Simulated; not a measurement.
# TiC: vibrational, elastic and dielectric response

The task, for TiC: tighten the relaxation for response calculations, compute the phonons at Γ and, if it has a gap, its response to an electric field and get the elastic tensor.

The COD entry's cell or inner coordinates are ideal or old and differ from later refinements, so a difference from it is no clean test against experiment.

Method: DFT LDA, scalar-relativistic, plane waves, PAW.

2 further runs of the same task are left out: 2 set aside as unsound or not needed.

**Measured values to compare with.**

“Reflectance spectral studies of spark plasma sintered tungsten carbide pellet”, 2024, arxiv:2411.15754 reports, for a ceramic of TiC: lattice constant a 4.325 Å.

The results are compared with them further down.

## (1) The system as given

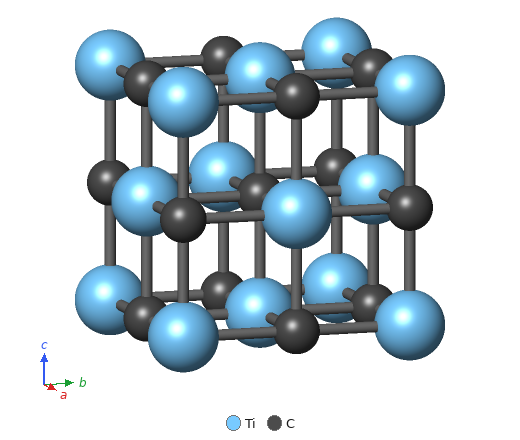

Start, viewed slightly off an axis; titanium blue, carbon dark grey. Atoms on the faces are drawn again on the opposite ones. The cell drawn here is the conventional one.

As a file:

```
Ti C
1.0
     0.00000    2.13041    2.13041
     2.13041    0.00000    2.13041
     2.13041    2.13041    0.00000
Ti C
1 1
Direct
  0.00000 0.00000 0.00000
  0.50000 0.50000 0.50000
```

It is the result of an earlier relaxation at this level (volume 9.67 Å³/atom; gap on the mesh: none (metal)).

## (2) A stricter relaxation, with the smearing for a metal

The response runs start from a cell at rest, found with their own mesh and filling of the bands.

input.yaml reads:

```yaml
crystal:
  lattice:
    - [0.0, 2.1304114046, 2.1304114046]
    - [2.1304114046, 0.0, 2.1304114046]
    - [2.1304114046, 2.1304114046, 0.0]
  atoms:
    - { symbol: Ti, position: [0.0, 0.0, 0.0] }
    - { symbol: C, position: [0.5, 0.5, 0.5] }
basis:
  ecutwfc: 420
kpoints:
  mp_grid: { grid: [16, 16, 16] }
hamiltonian:
  xc: lda
scf:
  occupations: { method: fermi_dirac, width: 0.15 }
output:
  forces: true
  stress: true
  eigenvalues: true
relax:
  adjacent_minimum: "off"
  f_tol: 0.001
  max_steps: 60
  cell: { stress_tol: 0.01 }
```

Launch:

```
$ dft run input.yaml --threads 1 --pin off --max-ram 2560MiB --backend cpu --events-out ev --progress --plain --runs-dir out
```

The log of the run, shortened:

```text
Warning: RAYON_NUM_THREADS=1 ignored (pool sized by the plan → 1); use --threads N
[...]
Pseudopotentials: kind: paw
Pseudopotential: Ti, paw, valence charge 12, recommended cutoff 420 eV (normal), Ti.paw
Pseudopotential: C, paw, valence charge 4, recommended cutoff 420 eV (normal), C.paw
Functional definition: SPW92
[...]
Crystal: 2 atoms, lattice volume = 19.338 Å³
Basis set: ecut = 420 eV, 339 PW (Γ)
Bands: 12, of which v1, the nominal top of the filled ones, is band 8 counted from 1 (7 counted from 0)
Symmetry: 48 space group operations
Space group: Fm-3m (ITA 225), of the structure as read, at distance tolerance 2.7e-5 Å
k-points: 145 of 4096
[...]
SCF iter   1: F=—  HF=-2695.193254 eV  |F-HF|=—  |Δ(HF+E_count)|=         —  Δρ=1.05e-2  dr2=2.56e-2  ethr=1.77e-3  ⟨swp⟩=4.4  Hψ=8698  notcnv=0
[...]
the search or the solves at the SCF's close seem to have found levels that the self-consistency loop had missed (the run counts 1). By its estimate they hold 3.81e-9 electrons. The energies and the density leave them out; if the run goes on with those levels, later outputs use occupations [...]
relax step   1: F+E_penalty+E_count = -2695.18787893 eV  Δ(F+E_penalty+E_count) = +0.000e0 eV  max|allowed force component| = 4.503e-30 eV/Å  Δτ_max = 0.0000 Å  P = +0.074 GPa  Ω = 19.338 Å³  (6 SCF iters, dr2 threshold 1.00e-7 eV, accepted)
[...]
relax step   4: F+E_penalty+E_count = -2695.18788486 eV  Δ(F+E_penalty+E_count) = -1.609e-5 eV  max|allowed force component| = 1.486e-29 eV/Å  Δτ_max = 0.0000 Å  P = +0.001 GPa  Ω = 19.343 Å³  stress off target by 7.36e-4 GPa  SCF on the basis re-selected at this cell (its energy is not [...]
SCF converged after 7 iterations
Free energy (F): -2695.187885 eV
[...]
E sigma→0 (E₀):  -2695.175673 eV
Entropy (-TS):   -0.024423 eV (-12.212 meV/atom)
Fermi energy:    15.219527 eV
[...]
--- Forces (eV/Å), atoms counted from 1 ---
  atom   1  Ti    -0.00000000     0.00000000     0.00000000
  atom   2  C      0.00000000     0.00000000     0.00000000
[...]
--- Stress (GPa, compression-positive) ---
        0.000736      -0.000000      -0.000000
        0.000000       0.000736      -0.000000
       -0.000000      -0.000000       0.000736
  P = ⅓ Tr σ = 0.0007 GPa (0.007 kbar)
--- Band table (eV; the first three rows and the last of 145) ---
  k-point 0: bands = ["-40.5890", "-16.8978", "-16.8978", "-16.8978", "2.7836", "15.8887", "15.8887", "15.8887", "16.9833", "16.9833", "16.9833", "17.0646"]
[...]
--- Relaxed structure (3 steps of the walk, 3 accepted, 1 SCFs on fresh bases) ---
  F+E_penalty+E_count = -2695.18788486 eV   max|allowed force component| = 1.486e-29 eV/Å   (the final SCF, on the basis selected at the relaxed cell)
  cell:  # Å, volume = 19.3434 Å³
    - [-1.829612999990645e-33, 2.130596402562802, 2.130596402562802]
    - [2.130596402562802, -1.7833802115134567e-33, 2.130596402562802]
    - [2.130596402562802, 2.130596402562802, -6.576774324246594e-34]
  atoms:
    - { symbol: Ti, position: [1.2874603215930727e-38, -2.390997740019025e-38, -3.4945351585881664e-38] }
    - { symbol: C, position: [0.49999999999999994, 0.49999999999999994, 0.49999999999999994] }
```

Wall time 5 s (1 thread of AMD EPYC 9R45 (Zen 5), shared host); peak memory 0.4 GiB.

Relaxation path:

| step | E - E(step 1) (eV/cell) | largest force component (eV/Å) | pressure (GPa) | volume (Å³) |
| --- | --- | --- | --- | --- |
| 1 | 0.0000 | 0.0000 | 0.07 | 19.34 |
| 2 | 0.0000 | 0.0000 | 0.01 | 19.34 |
| 3 | 0.0000 | 0.0000 | 0.00 | 19.34 |
| 4 | 0.0000 | 0.0000 | 0.00 | 19.34 |

Step 1 is the start. Step 4 repeats the geometry before it on a plane-wave basis chosen anew for that cell, so its energy need not be comparable with the rows above.

Lengths and angles in the start's conventional setting:

|  | before | after | change |
| --- | --- | --- | --- |
| a (Å) | 4.261 | 4.261 | 0.0 % |
| b (Å) | 4.261 | 4.261 | 0.0 % |
| c (Å) | 4.261 | 4.261 | 0.0 % |
| volume (Å³/atom) | 9.67 | 9.67 | 0.0 % |
| shortest distance (Å) | 2.130 | 2.131 | 0.0 % |
| space group (0.01 Å) | Fm-3m | Fm-3m | same |

Forces and stress were held to the start's 48 operations: a distortion of lower symmetry was not tested.

## (3) Zone-centre modes

input.yaml reads:

```yaml
crystal:
  lattice:
    - [0.0, 2.1305964026, 2.1305964026]
    - [2.1305964026, 0.0, 2.1305964026]
    - [2.1305964026, 2.1305964026, 0.0]
  atoms:
    - { symbol: Ti, position: [0.0, 0.0, 0.0] }
    - { symbol: C, position: [0.5, 0.5, 0.5] }
basis:
  ecutwfc: 420
kpoints:
  mp_grid: { grid: [16, 16, 16] }
hamiltonian:
  xc: lda
scf:
  occupations: { method: fermi_dirac, width: 0.15 }
output:
  eigenvalues: true
phonons:
  method: dfpt
  eigenvectors: true
```

Launch:

```
$ dft run input.yaml --threads 1 --pin off --max-ram 2560MiB --backend cpu --events-out ev --progress --plain --runs-dir out
```

The log of the run, shortened:

```text
Warning: RAYON_NUM_THREADS=1 ignored (pool sized by the plan → 1); use --threads N
[...]
[... 4 set-up lines as earlier in the session ...]
[...]
Crystal: 2 atoms, lattice volume = 19.343 Å³
Basis set: ecut = 420 eV, 339 PW (Γ), exchange–correlation on 48×48×48 points (8 copies of the dense FFT grid, shifted against one another)
Bands: 12, of which v1, the nominal top of the filled ones, is band 8 counted from 1 (7 counted from 0)
[... 1 set-up line as earlier in the session ...]
k-points: 349 of 4096 (irreducible under 8 space group operations, time reversal used)
[...]
SCF iter   1: F=—  HF=-2695.193258 eV  |F-HF|=—  |Δ(HF+E_count)|=         —  Δρ=1.05e-2  dr2=2.56e-2  ethr=1.77e-3  ⟨swp⟩=4.4  Hψ=20948  notcnv=0
[...]
SCF converged after 7 iterations
Free energy (F): -2695.187885 eV
[...]
E sigma→0 (E₀):  -2695.175673 eV
Entropy (-TS):   -0.024423 eV (-12.212 meV/atom)
Fermi energy:    15.219527 eV
[...]
--- Band table (eV; the first three rows and the last of 349) ---
  k-point 0: bands = ["-40.5890", "-16.8978", "-16.8978", "-16.8978", "2.7836", "15.8887", "15.8887", "15.8887", "16.9833", "16.9833", "16.9833", "17.0646"]
[...]
--- Phonons (Γ-DFPT): 2 representative perturbations + reference, on 349 of 4096 k-points (Σ response iterations 6) ---
  k mesh reduced under 8 symmetry operations, with k and −k counted as one. Each operation leaves every solved perturbation unchanged. A smaller set is not used because it would not reduce the number of displacements times k-points to solve
  ASR residual: 4.400e-4 → 0.000e0 eV/Å²; symmetrization residual: 1.906e-7 eV/Å²
  ASR residual per site (eV/Å²): 4.40e-4 3.41e-5
  Γ frequencies (cm⁻¹): 0.00 0.00 0.00 552.64 552.64 552.64
  non-analytic LO–TO correction: not included (Born effective charges unavailable; polar crystals: no LO–TO splitting at Γ)
```

Run time: 11 s. Hardware: 1 thread of AMD EPYC 9R45 (Zen 5), shared host; peak memory 0.63 GiB.

Optical levels at the zone centre, without the three acoustic modes (i: imaginary):

| cm⁻¹ | meV | modes |
| --- | --- | --- |
| 553 | 68.5 | 3 |

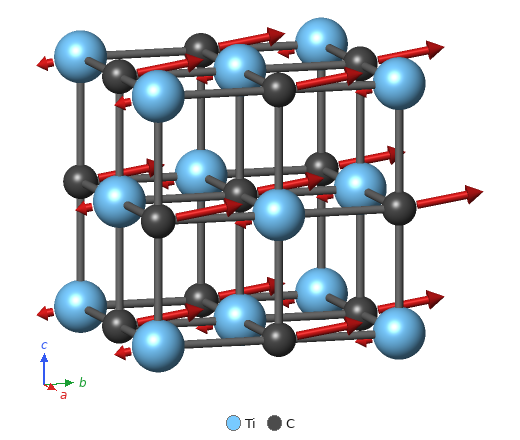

Displacements in the lowest optical mode (553 cm⁻¹), as red arrows in proportion to each atom's move. It is one member of a degenerate level, so its direction within the level is arbitrary.

[end of part 1 of 2]
